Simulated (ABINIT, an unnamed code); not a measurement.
# SnSe2 (P-3m1): Grüneisen parameters, part 3 of 6

Aim: how the phonons of SnSe2 (P-3m1) shift with volume.

ABINIT 10.8.3; DFT LDA, scalar-relativistic, plane waves, HGH norm-conserving pseudopotentials.

So far. Step 3 (Self-consistent run for the response): The cell stands at -1.1 GPa: the relaxation ran with a smoothed and higher cutoff, and the difference is a stress of the finite basis. Step 4 (Zone-centre response): The acoustic modes at Γ come out as far as 2.9 cm⁻¹ from zero, where they should vanish, a small numerical error.

## Step 5: Zone-centre analysis

anaddb reads the merged derivatives and imposes the acoustic sum rule.

anaddb.abi reads:

```
ddb_filepath "gamma_DDB"
output_file "anaddb.abo"
outdata_prefix "anaddb"
asr 1
chneut 1
enunit 2
eivec 1
nph1l 1
qph1l 0.0 0.0 0.0 1.0
```

mrgddb.in reads:

```
gamma_DDB
merged
2
dfpt_gammao_DDB
gso_DDB
```

The run is started by

```bash
mrgddb < mrgddb.in > mrgddb.log
OMP_NUM_THREADS=1 anaddb anaddb.abi > anaddb.log
```

Numbers of over 12 decimals in the logs are rounded to 6 here.

anaddb.abo, the main output file:

```text
-outvars_anaddb: echo values of input variables ----------------------

 Miscellaneous information :
      enunit         2
       eivec         1
         asr         1
 First list of wavevector (reduced coord.) :
       nph1l         1
       qph1l
                     0.00000000E+00  0.00000000E+00  0.00000000E+00    1.000E+00

================================================================================

 read the DDB information and perform some checks

  ==== Info on the Cryst% object ====
 Real(R)+Recip(G) space primitive vectors, cartesian coordinates (Bohr,Bohr^-1):
 R(1)=  7.1661763  0.0000000  0.0000000  G(1)=  0.1395444  0.0805660  0.0000000
 R(2)= -3.5830881  6.2060907  0.0000000  G(2)=  0.0000000  0.1611320  0.0000000
 R(3)=  0.0000000  0.0000000 11.1307069  G(3)=  0.0000000  0.0000000  0.0898416
 Unit cell volume ucvol=  4.9502639E+02 bohr^3
 Angles (23,13,12)=  9.00000000E+01  9.00000000E+01  1.20000000E+02 degrees
 Time-reversal symmetry is present
 Reduced atomic positions [iatom, xred, symbol]:
    1)    0.0000000  0.0000000  0.0000000  Sn
    2)    0.3333333  0.6666667  0.2663686  Se
    3)    0.6666667  0.3333333  0.7336314  Se

 DDB file with 3 blocks has been read.

================================================================================

 Treat the first list of vectors

  Phonon wavevector (reduced coordinates) :  0.00000  0.00000  0.00000
 Phonon energies in Hartree :
   0.000000E+00  0.000000E+00  0.000000E+00  5.764758E-04  5.764758E-04
   6.477621E-04  6.477621E-04  8.286654E-04  1.102542E-03
 Phonon energies in meV     :
-  0.000000E+00  0.000000E+00  0.000000E+00  1.568671E+01  1.568671E+01
-  1.762651E+01  1.762651E+01  2.254913E+01  3.000169E+01
 Phonon frequencies in cm-1    :
-  0.000000E+00  0.000000E+00  0.000000E+00  1.265218E+02  1.265218E+02
-  1.421674E+02  1.421674E+02  1.818710E+02  2.419799E+02
 Phonon frequencies in Thz     :
-  0.000000E+00  0.000000E+00  0.000000E+00  3.793028E+00  3.793028E+00
-  4.262070E+00  4.262070E+00  5.452356E+00  7.254375E+00
 Phonon energies in Kelvin  :
-  0.000000E+00  0.000000E+00  0.000000E+00  1.820367E+02  1.820367E+02
-  2.045471E+02  2.045471E+02  2.616718E+02  3.481551E+02

 Eigendisplacements
 (will be given, for each mode : in cartesian coordinates
   for each atom the real part of the displacement vector,
   then the imaginary part of the displacement vector - absolute values smaller than 1.0d-7 are set to zero)
  Mode number    1   Energy    0.000000E+00
 Attention : low frequency mode.
   (Could be unstable or acoustic mode)
-  1  0.00000000E+00  0.00000000E+00 -1.40821934E-03
-     0.00000000E+00  0.00000000E+00  0.00000000E+00
-  2  0.00000000E+00  0.00000000E+00 -1.40821938E-03
-     0.00000000E+00  0.00000000E+00  0.00000000E+00
-  3  0.00000000E+00  0.00000000E+00 -1.40821938E-03
-     0.00000000E+00  0.00000000E+00  0.00000000E+00
  Mode number    2   Energy    0.000000E+00
 Attention : low frequency mode.
   (Could be unstable or acoustic mode)
-  1  0.00000000E+00 -1.40821877E-03  0.00000000E+00
-     0.00000000E+00  0.00000000E+00  0.00000000E+00
-  2  0.00000000E+00 -1.40821980E-03  0.00000000E+00
-     0.00000000E+00  0.00000000E+00  0.00000000E+00
-  3  0.00000000E+00 -1.40821980E-03  0.00000000E+00
-     0.00000000E+00  0.00000000E+00  0.00000000E+00
  Mode number    3   Energy    0.000000E+00
 Attention : low frequency mode.
   (Could be unstable or acoustic mode)
-  1  1.40821877E-03  0.00000000E+00  0.00000000E+00
-     0.00000000E+00  0.00000000E+00  0.00000000E+00
-  2  1.40821980E-03  0.00000000E+00  0.00000000E+00
-     0.00000000E+00  0.00000000E+00  0.00000000E+00
-  3  1.40821980E-03  0.00000000E+00  0.00000000E+00
-     0.00000000E+00  0.00000000E+00  0.00000000E+00
  Mode number    4   Energy    5.764758E-04
-  1  0.00000000E+00  0.00000000E+00  0.00000000E+00
-     0.00000000E+00  0.00000000E+00  0.00000000E+00
-  2  0.00000000E+00 -1.86380890E-03  0.00000000E+00
-     0.00000000E+00  0.00000000E+00  0.00000000E+00
-  3  0.00000000E+00  1.86380890E-03  0.00000000E+00
-     0.00000000E+00  0.00000000E+00  0.00000000E+00
  Mode number    5   Energy    5.764758E-04
-  1  0.00000000E+00  0.00000000E+00  0.00000000E+00
-     0.00000000E+00  0.00000000E+00  0.00000000E+00
-  2  1.86380890E-03  0.00000000E+00  0.00000000E+00
-     0.00000000E+00  0.00000000E+00  0.00000000E+00
-  3 -1.86380890E-03  0.00000000E+00  0.00000000E+00
-     0.00000000E+00  0.00000000E+00  0.00000000E+00
  Mode number    6   Energy    6.477621E-04
-  1  0.00000000E+00  1.62422190E-03  0.00000000E+00
-     0.00000000E+00  0.00000000E+00  0.00000000E+00
-  2  0.00000000E+00 -1.22094251E-03  0.00000000E+00
-     0.00000000E+00  0.00000000E+00  0.00000000E+00
-  3  0.00000000E+00 -1.22094251E-03  0.00000000E+00
-     0.00000000E+00  0.00000000E+00  0.00000000E+00
  Mode number    7   Energy    6.477621E-04
-  1  1.62422190E-03  0.00000000E+00  0.00000000E+00
-     0.00000000E+00  0.00000000E+00  0.00000000E+00
-  2 -1.22094251E-03  0.00000000E+00  0.00000000E+00
-     0.00000000E+00  0.00000000E+00  0.00000000E+00
-  3 -1.22094251E-03  0.00000000E+00  0.00000000E+00
-     0.00000000E+00  0.00000000E+00  0.00000000E+00
  Mode number    8   Energy    8.286654E-04
;  1  0.00000000E+00  0.00000000E+00  0.00000000E+00
;     0.00000000E+00  0.00000000E+00  0.00000000E+00
;  2  0.00000000E+00  0.00000000E+00  1.86380890E-03
;     0.00000000E+00  0.00000000E+00  0.00000000E+00
;  3  0.00000000E+00  0.00000000E+00 -1.86380890E-03
;     0.00000000E+00  0.00000000E+00  0.00000000E+00
  Mode number    9   Energy    1.102542E-03
;  1  0.00000000E+00  0.00000000E+00  1.62422141E-03
;     0.00000000E+00  0.00000000E+00  0.00000000E+00
;  2  0.00000000E+00  0.00000000E+00 -1.22094300E-03
;     0.00000000E+00  0.00000000E+00  0.00000000E+00
;  3  0.00000000E+00  0.00000000E+00 -1.22094300E-03
;     0.00000000E+00  0.00000000E+00  0.00000000E+00

 Analysis of degeneracies and characters (maximum tolerance=1.00E-06 a.u.)
 For each vibration mode, or group of modes if degenerate,
 the characters are given for each symmetry operation (see the list in the log file).
 Symmetry characters of vibration mode #   1
       degenerate with vibration modes #   2 to    3
  3.0 -3.0  1.0 -1.0  0.0 -0.0  1.0 -1.0 -0.0  0.0  1.0 -1.0
 Symmetry characters of vibration mode #   4
        degenerate with vibration mode #   5
  2.0  2.0  0.0  0.0 -1.0 -1.0 -0.0 -0.0 -1.0 -1.0  0.0  0.0
 Symmetry characters of vibration mode #   6
        degenerate with vibration mode #   7
  2.0 -2.0  0.0  0.0 -1.0  1.0  0.0 -0.0 -1.0  1.0 -0.0  0.0
 Symmetry characters of vibration mode #   8
  1.0  1.0  1.0  1.0  1.0  1.0  1.0  1.0  1.0  1.0  1.0  1.0
 Symmetry characters of vibration mode #   9
  1.0 -1.0  1.0 -1.0  1.0 -1.0  1.0 -1.0  1.0 -1.0  1.0 -1.0
-
```

Numbers from this step:

- lowest optical zone-centre mode: 126.5 cm⁻¹

No LO-TO term; unit eigenvectors of the mass-weighted matrix, from anaddb's displacements. The modes at Γ (shares of kinetic energy by element, %):

```tsv
mode	frequency (cm⁻¹)	Sn %	Se %
1	0.0	43	57
2	0.0	43	57
3	0.0	43	57
4	126.5	0	100
5	126.5	0	100
6	142.2	57	43
7	142.2	57	43
8	181.9	0	100
9	242.0	57	43
```

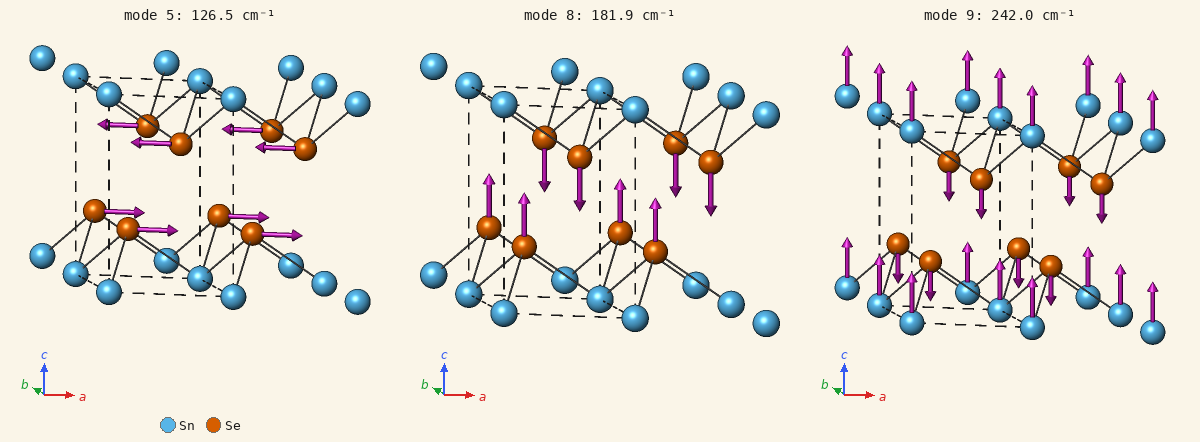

Displacement patterns of modes 5, 8 and 9 at Γ; arrows are exaggerated. Bonds to atoms that aren't drawn are left out. 2×2×1 cells are drawn. Some periodic images of atoms are drawn too.

The rule moves no optical mode by more than 0.1 cm⁻¹.

## Step 6: Phonons on a q mesh

Linear response treats each wavevector in the unit cell, with no supercell; the 3×3×1 mesh fixes the range of the force constants to be had.

dfpt_q.abi reads:

```
ndtset 2

# wavevectors
qpt1 0.3333333333 0.0 0.0
qpt2 0.3333333333 0.3333333333 0.0

# displacements
getwfk_filepath "gso_WFK"
getwfq_filepath "gso_WFK"
kptopt 3
nqpt 1
rfphon 1
rfatpol 1 3
rfdir 1 1 1
tolvrs 1.0d-10
prtwf 0

# basis, mesh and filling
ecut 20.0
ixc 7
ngkpt 9 9 6
nshiftk 1
shiftk 0.0 0.0 0.0
istwfk *1
occopt 7
tsmear 0.001
nband 14
nstep 100
diemac 9.0
prtebands 0
prtgsr 0
useylm 1

# cell and atoms
acell 7.166176297 7.166176297 11.13070691
rprim 
    1.0 0.0 0.0
    -0.5 0.8660254038 0.0
    0.0 0.0 1.0
ntypat 2
znucl 50 34
natom 3
typat 1 2 2
xred 
    0.0 0.0 0.0
    1/3 2/3 0.2663685906
    2/3 1/3 0.7336314094
pp_dirpath "./pseudo"
pseudos "Sn.hgh, Se.hgh"
```

The run is started by

```bash
OMP_NUM_THREADS=1 mpirun -n 8 abinit dfpt_q.abi > dfpt_q.log
```

dfpt_q.abo, the main output file:

```text
[banners, grids, parts of the stress and lines that vanish by symmetry left out]
- input  file    -> dfpt_q.abi
- output file    -> dfpt_q.abo
- root for input  files -> dfpt_qi
[...]
DATASET    1 : space group P-3 m 1 (#164); Bravais hP (primitive hexag.)
[...]
nfft =       43200          nkpt =         486
[...]
DATASET    2 : space group P-3 m 1 (#164); Bravais hP (primitive hexag.)
[...]
nfft =       43200          nkpt =         486
[...]
== DATASET  1 ==================================================================
[...]
cutoff_energies: {ecut:  20.0, pawecutdg:  -1.0, }
[...]
Exchange-correlation functional for the present dataset will be:
  LDA: Perdew-Wang 92 LSD fit to Ceperley-Alder data - ixc=7
[...]
Perturbation : displacement of atom   1   along direction   1
[...]
-ETOT  1   284.55410861164      2.144E+02 8.571E-01 2.868E+06
 ETOT  2   69.152210973821     -2.154E+02 4.594E-01 5.372E+05
 ETOT  3   9.577715     -5.957E+01 5.226E-02 3.050E+04
 ETOT  4   6.096461     -3.481E+00 2.118E-03 9.782E+02
 ETOT  5   5.969927     -1.265E-01 3.352E-04 4.154E+01
[...]
At SCF step   14       vres2   =  5.47E-12 < tolvrs=  1.00E-10 =>converged.
[...]
Perturbation : displacement of atom   1   along direction   2
[...]
-ETOT  1   9.253186     -4.383E+01 2.713E-01 1.380E+04
[...]
At SCF step   11       vres2   =  1.96E-11 < tolvrs=  1.00E-10 =>converged.
[...]
Perturbation : displacement of atom   1   along direction   3
[...]
-ETOT  1   101.79502156325     -4.060E+01 1.033E+00 3.362E+05
[...]
At SCF step   14       vres2   =  3.01E-12 < tolvrs=  1.00E-10 =>converged.
[...]
Perturbation : displacement of atom   2   along direction   1
[...]
-ETOT  1   1204.0960882693      8.757E+02 1.398E+00 1.147E+07
[...]
At SCF step   16       vres2   =  7.23E-12 < tolvrs=  1.00E-10 =>converged.
[...]
Perturbation : displacement of atom   2   along direction   2
[...]
-ETOT  1   74.323052290364     -2.155E+02 4.935E-01 1.285E+05
[...]
Perturbation : displacement of atom   2   along direction   3
[...]
-ETOT  1   440.73908649359     -2.988E+02 1.190E+00 1.272E+06
[...]
Phonon wavevector (reduced coordinates) :  0.33333  0.00000  0.00000
 Phonon energies in Hartree :
[...]
Phonon frequencies in cm-1    :
-  4.638917E+01  6.278227E+01  1.059240E+02  1.117720E+02  1.555710E+02
-  1.556878E+02  1.648860E+02  1.758513E+02  2.143493E+02
[...]
== DATASET  2 ==================================================================
[...]
cutoff_energies: {ecut:  20.0, pawecutdg:  -1.0, }
[...]
Exchange-correlation functional for the present dataset will be:
  LDA: Perdew-Wang 92 LSD fit to Ceperley-Alder data - ixc=7
[...]
Perturbation : displacement of atom   1   along direction   1
[...]
-ETOT  1   91.518721735431      2.561E+01 4.384E-01 3.305E+05
[...]
Perturbation : displacement of atom   1   along direction   3
[...]
-ETOT  1   41.603385631582     -9.395E+01 1.217E+00 8.759E+04
[...]
Perturbation : displacement of atom   2   along direction   1
[...]
-ETOT  1   346.52157938409      2.782E+01 1.021E+00 1.230E+06
[...]
At SCF step   14       vres2   =  3.24E-11 < tolvrs=  1.00E-10 =>converged.
[...]
Perturbation : displacement of atom   2   along direction   3
[...]
-ETOT  1   266.18649260279     -4.580E+02 9.285E-01 5.727E+05
[...]
ETOT 11   9.112736     -8.868E-12 3.607E-11 5.595E-09
 ETOT 12   9.112736     -6.480E-12 1.540E-12 1.597E-11
 At SCF step   12       vres2   =  1.60E-11 < tolvrs=  1.00E-10 =>converged.
[...]
Phonon wavevector (reduced coordinates) :  0.33333  0.33333  0.00000
 Phonon energies in Hartree :
[...]
Phonon frequencies in cm-1    :
-  4.698385E+01  1.093106E+02  1.093106E+02  1.468233E+02  1.497318E+02
-  1.497318E+02  1.550476E+02  1.851150E+02  1.851150E+02
[...]
strten1     0.0000000000E+00  0.0000000000E+00  0.0000000000E+00
           strten2     0.0000000000E+00  0.0000000000E+00  0.0000000000E+00
================================================================================
```

Read from the output:

```yaml
lowest_mode_on_the_q_mesh_acoustic_ones_at_the_zone_centre_apart: 46.39 cm⁻¹
```

Frequencies (cm⁻¹) before the sum rule at the irreducible wavevectors but Γ, which is solved apart; negative means imaginary. Frequencies by wavevector:

```tsv
q (fractions)	star	mode 1	mode 2	mode 3	mode 4	mode 5	mode 6	mode 7	mode 8	mode 9
0.3333 0 0	6	46.39	62.78	105.9	111.8	155.6	155.7	164.9	175.8	214.3
0.3333 0.3333 0	2	46.98	109.3	109.3	146.8	149.7	149.7	155.1	185.1	185.1
```

[end of part 3 of 6]

[Host names and launcher messages were left out of these logs when they were recorded.]

[Logs are printed without paths, hosts, clocks, repeated set-up lines and the standing remarks that a program may print on its own settings, such as how far it seeks lower states.]

[Hosts, paths, dates, database ids (printed as entryN), source tags and the programs' standing remarks are cut or masked in the printed files.]
